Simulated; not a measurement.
# ReB2(001) (P6_3/mmc bulk, slab 11 Å thick): relaxation and tunnelling images

Aim: relax ReB2(001) (P6_3/mmc bulk, slab 11 Å thick), then simulate its STM images at several biases.

Computed with an electronic-structure code (DFT PBE, scalar-relativistic, plane waves, PAW, unless a step's input says otherwise).

### 1 The starting structure

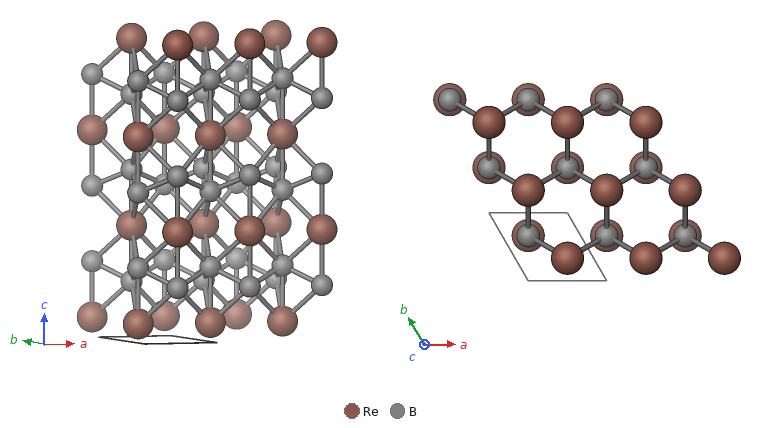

The starting structure, seen from the side (left, normal up) and from above (right) (rhenium brown, boron grey; 3×3 surface cells (two deep in side views), with atoms on the cell's edges repeated; the outline under the slab is one cell, and the vacuum is left out).

Coordinates:

```xyz
10
Lattice="2.9000 0.0000 0.0000 -1.4500 2.5115 0.0000 0.0000 0.0000 31.2170" Properties=species:S:1:pos:R:3 pbc="T T T"
Re    0.0000    1.6743   10.0000
B     1.4500    0.8372   11.5106
B     0.0000    1.6743   12.2284
Re    1.4500    0.8372   13.7390
B     0.0000    1.6743   15.2496
B     1.4500    0.8372   15.9674
Re    0.0000    1.6743   17.4780
B     1.4500    0.8372   18.9886
B     0.0000    1.6743   19.7064
Re    1.4500    0.8372   21.2170
```

Slab cut from the bulk at the bulk's listed lattice constants, lower half held.

### 2 Relaxing the atoms

Contents of input.yaml:

```yaml
crystal:
  lattice:
    - [2.89999841, 0.0, 0.0]
    - [-1.44999921, 2.51147229, 0.0]
    - [0.0, 0.0, 31.2169999894]
  atoms:
    - { symbol: Re, position: [0.33333333, 0.66666667, 0.3203382773] }
    - { symbol: B, position: [0.66666667, 0.33333333, 0.3687271682] }
    - { symbol: B, position: [0.33333333, 0.66666667, 0.3917238682] }
    - { symbol: Re, position: [0.66666667, 0.33333333, 0.4401127591] }
    - { symbol: B, position: [0.33333333, 0.66666667, 0.48850165] }
    - { symbol: B, position: [0.66666667, 0.33333333, 0.51149835] }
    - { symbol: Re, position: [0.33333333, 0.66666667, 0.5598872409] }
    - { symbol: B, position: [0.66666667, 0.33333333, 0.6082761318] }
    - { symbol: B, position: [0.33333333, 0.66666667, 0.6312728318] }
    - { symbol: Re, position: [0.66666667, 0.33333333, 0.6796617227] }
basis:
  ecutwfc: 420.0
  fft_grid_basis: typed
kpoints:
  mp_grid: { grid: [12, 12, 1] }
hamiltonian:
  xc: pbe
  pseudopotentials: { kind: paw }
scf:
  occupations: { method: gaussian, width: 0.1 }
output:
  forces: true
  eigenvalues: true
efield:
  axis: 3
  dipole_correction: true
  ramp_width: 0.04
relax:
  adjacent_minimum: "off"
  f_tol: 0.04
  max_steps: 40
  constraints: [{ sites: [0, 1, 2, 3, 4] }]
```

The run is started by

```
$ dft run input.yaml --threads 1 --pin off --max-ram 2211MiB --backend cpu --events-out ev --progress --plain --runs-dir out
```

What it wrote:

```text
Warning: RAYON_NUM_THREADS=1 ignored (pool sized by the plan → 1); use --threads N
Engine: dft, aarch64-unknown-linux-gnu
Pseudopotentials: kind: paw
Pseudopotential: Re, paw, valence charge 15, recommended cutoff 420 eV (normal), Re.paw
Pseudopotential: B, paw, valence charge 3, recommended cutoff 420 eV (normal), B.paw
Functional definition: PBE
  parameter kappa = 0.804
  parameter beta = 0.06672455060314922
  exchange = pbe_x(kappa = kappa, mu = beta*pi^2/3)
  correlation = pbe_c(beta = beta)
Crystal: 10 atoms, lattice volume = 227.362 Å³
Basis set: ecut = 420 eV, 4413 PW (Γ), exchange–correlation on 40×40×432 points (8 copies of the dense FFT grid, shifted against one another)
Bands: 49, of which v1, the nominal top of the filled ones, is band 39 counted from 1 (38 counted from 0)
Symmetry: 6 space group operations
k-points: 19 of 144 (time reversal used)
Non-local potential: Re, projectors of the file, l = 0: 3, l = 1: 2, l = 2: 2, l = 3: 1
Non-local potential: B, projectors of the file, l = 0: 2, l = 1: 2, l = 2: 1
PAW form: soft (Blöchl's): semilocal exchange-correlation on the pseudo side does not see the compensation charge
PAW one-centre angular grid: Re, 590 points (default); XC on 64 Gauss nodes
PAW one-centre angular grid: B, 110 points (default); XC on 64 Gauss nodes
Initial density: superposition of atomic densities (neutral atoms: chi_scale 0, normalization atom), corrected by the library's trained network
Initial wavefunctions: pseudopotential atomic-orbital guess
Functional: x = pbe(κ = 0.804, μ = 0.2195149727645171), c = pbe(β = 0.06672455060314922)
SCF iter   1: F=—  HF=-44408.590932 eV  |F-HF|=—  |Δ(HF+E_count)|=         —  Δρ=8.69e-3  dr2=1.95e0  ethr=1.77e-3  p=0.000 e·Å  D=2.56e-13 V/Å  ΔV_dip=-0.00 eV  dr2_dipole=6.94e-7  V_vac-E_F(+/−)=4.90/4.90 eV  ⟨swp⟩=9.7  Hψ=4855  notcnv=0  defer=1
efield: sawtooth ramp at fractional position 0.9800 (placed from the atoms, in the widest stretch of the axis that holds none; the zero of the levels goes with the place), width 0.0400; the density the first Hamiltonian is built on has a dipole p = 0.000 e·Å; the dipole correction subtracts the counter field D = 2.56e-13 V/Å, which shifts the + side's vacuum level by -0.00 eV against the − side's; the planar-averaged density in the ramp window peaks in size at 1.3e-5 e/Å³
preconditioner: auto → LDOS  [metal: Δε(μ)=0.061 eV  Ē_g=7.389 eV  σ=0.100 eV  W_gap=0.33  n_scr=22 (ndim 8)  ℏωp=16.7 eV  f_vac=0.515  D(μ)=4.02/eV (n_scr^D=16)  β→1.0]
SCF iter   2: F=—  HF=-44408.556324 eV  |F-HF|=—  |Δ(HF+E_count)|=   3.46e-2  Δρ=4.12e-3  dr2=1.87e-1  ethr=1.77e-3  p=0.000 e·Å  D=7.12e-5 V/Å  ΔV_dip=-0.00 eV  dr2_dipole=4.58e-7  V_vac-E_F(+/−)=4.16/4.16 eV  ⟨swp⟩=2.4  Hψ=1306  notcnv=0  defer=41
SCF iter   3: F=—  HF=-44408.533177 eV  |F-HF|=—  |Δ(HF+E_count)|=   2.31e-2  Δρ=1.38e-3  dr2=5.25e-2  ethr=2.39e-4  p=0.000 e·Å  D=2.66e-5 V/Å  ΔV_dip=-0.00 eV  dr2_dipole=3.33e-9  V_vac-E_F(+/−)=4.40/4.40 eV  ⟨swp⟩=2.3  Hψ=1460  notcnv=0  defer=50
SCF iter   4: F=—  HF=-44408.532081 eV  |F-HF|=—  |Δ(HF+E_count)|=   1.10e-3  Δρ=5.20e-4  dr2=5.65e-3  ethr=6.73e-5  p=0.000 e·Å  D=1.51e-5 V/Å  ΔV_dip=-0.00 eV  dr2_dipole=1.01e-7  V_vac-E_F(+/−)=4.41/4.41 eV  ⟨swp⟩=1.5  Hψ=954  notcnv=0  defer=50
SCF iter   5: F=—  HF=-44408.532345 eV  |F-HF|=—  |Δ(HF+E_count)|=   2.64e-4  Δρ=1.01e-4  dr2=4.37e-5  ethr=7.24e-6  p=0.000 e·Å  D=5.52e-6 V/Å  ΔV_dip=-0.00 eV  dr2_dipole=2.70e-8  V_vac-E_F(+/−)=4.43/4.43 eV  ⟨swp⟩=1.4  Hψ=1084  notcnv=0  defer=38
SCF iter   6: F=-44408.532373 eV  HF=-44408.532378 eV  |F-HF|=4.92e-6  |Δ(HF+E_count)|=   3.27e-5  Δρ=3.57e-5  dr2=7.96e-6  ethr=5.13e-8  p=0.000 e·Å  D=1.63e-6 V/Å  ΔV_dip=-0.00 eV  dr2_dipole=2.30e-9  V_vac-E_F(+/−)=4.45/4.45 eV  ⟨swp⟩=18.0  Hψ=5196  notcnv=0
SCF 1 converged in 6 iterations: F = -44408.532373 eV  dr2 = 7.96e-6
relax step   1: F+E_penalty+E_count = -44408.53237307 eV  Δ(F+E_penalty+E_count) = +0.000e0 eV  max|allowed force component| = 1.776e0 eV/Å  Δτ_max = 0.0000 Å  (6 SCF iters, dr2 threshold 4.00e-5 eV, accepted)
[... 12 lines left out ...]
relax step   2: F+E_penalty+E_count = -44408.62117185 eV  Δ(F+E_penalty+E_count) = -8.880e-2 eV  max|allowed force component| = 3.048e-1 eV/Å  Δτ_max = 0.0793 Å  (6 SCF iters, dr2 threshold 1.00e-4 eV, accepted)
[... 9 lines left out ...]
relax step   3: F+E_penalty+E_count = -44408.62386034 eV  Δ(F+E_penalty+E_count) = -2.688e-3 eV  max|allowed force component| = 5.250e-2 eV/Å  Δτ_max = 0.0202 Å  (6 SCF iters, dr2 threshold 5.81e-6 eV, accepted)
[... 9 lines left out ...]
relax step   4: F+E_penalty+E_count = -44408.62398629 eV  Δ(F+E_penalty+E_count) = -1.259e-4 eV  max|allowed force component| = 7.507e-3 eV/Å  Δτ_max = 0.0037 Å  (6 SCF iters, accepted)
SCF converged after 6 iterations
Free energy (F): -44408.623986 eV
Harris-Foulkes:  -44408.623986 eV  (|F-HF|=1.12e-8)
Internal energy: -44408.585953 eV  (E = F + TS)
E sigma→0 (E₀):  -44408.604970 eV
Entropy (-TS):   -0.038033 eV (-3.803 meV/atom)
Fermi energy:    5.744744 eV
Dipole field:    D = 0.001743 V/Å  (p = 0.002190 e·Å, saw-weighted, corrected)
Work function:   Φ+ = 4.3972 eV   Φ− = 4.4516 eV
Levels:          The Fermi level and band energies are counted from a zero that moves with the ramp; work functions are not
--- Per-component energies (eV) ---
  E_band       = -1429.468484
  E_kinetic    = 2455.040052
  E_local      = -127712.353414  (includes V_loc(G=0)·N_el)
  E_nonlocal   = 261.224033
  E_hartree    = 62799.553807
  E_xc         = -1808.068446
  E_vxc        = -1444.388278  (∫ρ·V_xc dr)
  E_paw        = -35106.753611  (= ΣΔE_a)
  E_vpaw       = -588.079188  (= ΣTr[D̂ρ^β])
  E_aug_tail   = -0.000307  (compensation charges beyond the density's cutoff)
  E_efield     = 0.000002  (sawtooth field / dipole correction)
  E_vefield    = 0.000840  (∫n·V_field dr)
  E_ewald      = 54702.771931
  E_smearing   = -0.038033  (= −TS)
  E_closure    = -0.000000  (closes the sum)
  Σ components = -44408.623986   (vs F -44408.623986, Δ=0.00e0)
--- Forces (eV/Å), atoms counted from 1 ---
  atom   1  Re     0.00000000    -0.00000000     1.80317017
  atom   2  B     -0.00000000     0.00000000    -1.01702139
  atom   3  B     -0.00000000     0.00000000    -0.78839075
  atom   4  Re    -0.00000000     0.00000000    -0.15489988
  atom   5  B      0.00000000    -0.00000000     0.15481872
  atom   6  B      0.00000000     0.00000000    -0.00426621
  atom   7  Re    -0.00000000     0.00000000     0.00750705
  atom   8  B      0.00000000     0.00000000     0.00212879
  atom   9  B     -0.00000000    -0.00000000    -0.00311684
  atom  10  Re     0.00000000     0.00000000     0.00030408
  max |Σ_I F_I| component: 2.34e-4 eV/Å
--- Band table (eV; the first three rows and the last of 19) ---
  k-point 0: bands = ["-74.5131", "-74.4792", "-74.4537", "-74.3703", "-36.5994", "-36.5695", "-36.5420", "-36.5120", "-36.1471", "-36.1471", "-36.1178", "-36.1178", "-35.9336", "-35.9336", "-35.8886", "-35.8886", "-8.3572", "-7.7720", "-6.8477", "-3.8502", "-2.6403", "-1.3606", "-1.0490", "2.0254", "2.3405", "2.4423", "2.9667", "2.9667", "3.0100", "3.0100", "3.3421", "3.3421", "3.7269", "3.7269", "4.3370", "4.3370", "4.7017", "4.7258", "4.9675", "4.9675", "5.8291", "5.8291", "6.1734", "6.1734", "8.6850", "8.6850", "9.6947", "9.7005", "9.7005"]
[... 3 lines left out ...]
--- Relaxed structure (4 steps of the walk, 4 accepted, 0 SCFs on fresh bases) ---
  F+E_penalty+E_count = -44408.62398629 eV   max|allowed force component| = 7.507e-3 eV/Å
  atoms:
    - { symbol: Re, position: [0.33333333333333337, 0.6666666666666666, 0.3203382772999999] }
    - { symbol: B, position: [0.6666666666666667, 0.3333333333333333, 0.36872716819999996] }
    - { symbol: B, position: [0.33333333333333337, 0.6666666666666666, 0.39172386819999994] }
    - { symbol: Re, position: [0.6666666666666667, 0.3333333333333333, 0.4401127590999999] }
    - { symbol: B, position: [0.33333333333333337, 0.6666666666666666, 0.48850164999999995] }
    - { symbol: B, position: [0.6666666666666667, 0.3333333333333333, 0.5117314629874371] }
    - { symbol: Re, position: [0.33333333333333337, 0.6666666666666666, 0.5604128966595621] }
    - { symbol: B, position: [0.6666666666666667, 0.3333333333333333, 0.6092621038003382] }
    - { symbol: B, position: [0.33333333333333337, 0.6666666666666666, 0.6323726244921903] }
    - { symbol: Re, position: [0.6666666666666667, 0.3333333333333333, 0.6776480588638546] }
```

Wall time 2.5 min (1 thread of Arm Neoverse N1, shared host); peak memory 0.48 GiB.

Relaxation path:

```
step  energy from step 1 (eV/cell)  largest force component (eV/Å)
   1                        0.0000                          1.7757
   2                       -0.0888                          0.3048
   3                       -0.0915                          0.0525
   4                       -0.0916                          0.0075
```

Step 1 is the start.

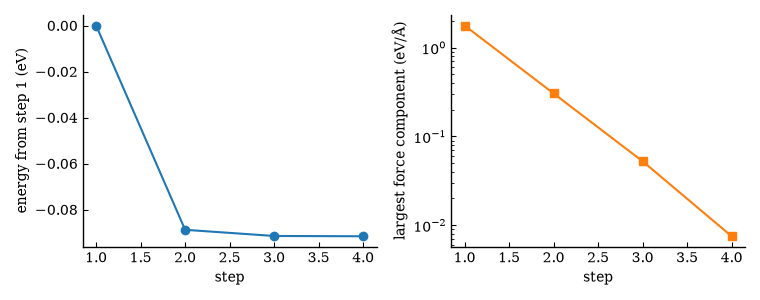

Energy and largest force along the relaxation.

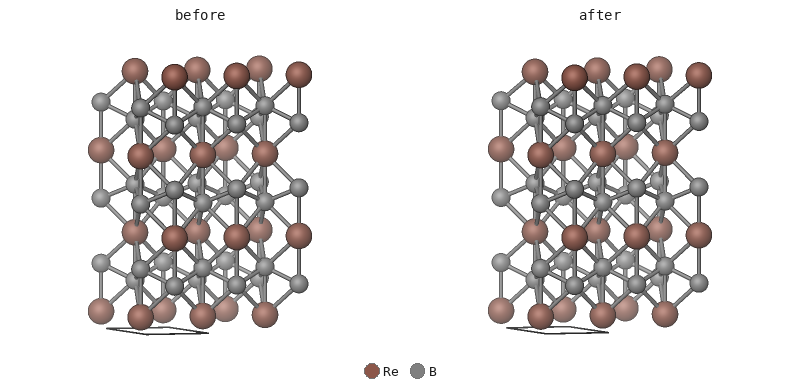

Before and after, at one scale. The change is too small to see at this scale.

A dipole layer in the vacuum cancels the field that periodic copies would set up if the slab's two faces differ.

Atoms 1, 2, 3, 4, 5, counted from 1, stay fixed.

From the log: work function 4.40 eV (top face), 4.45 eV (bottom face).

[end of part 1 of 2]
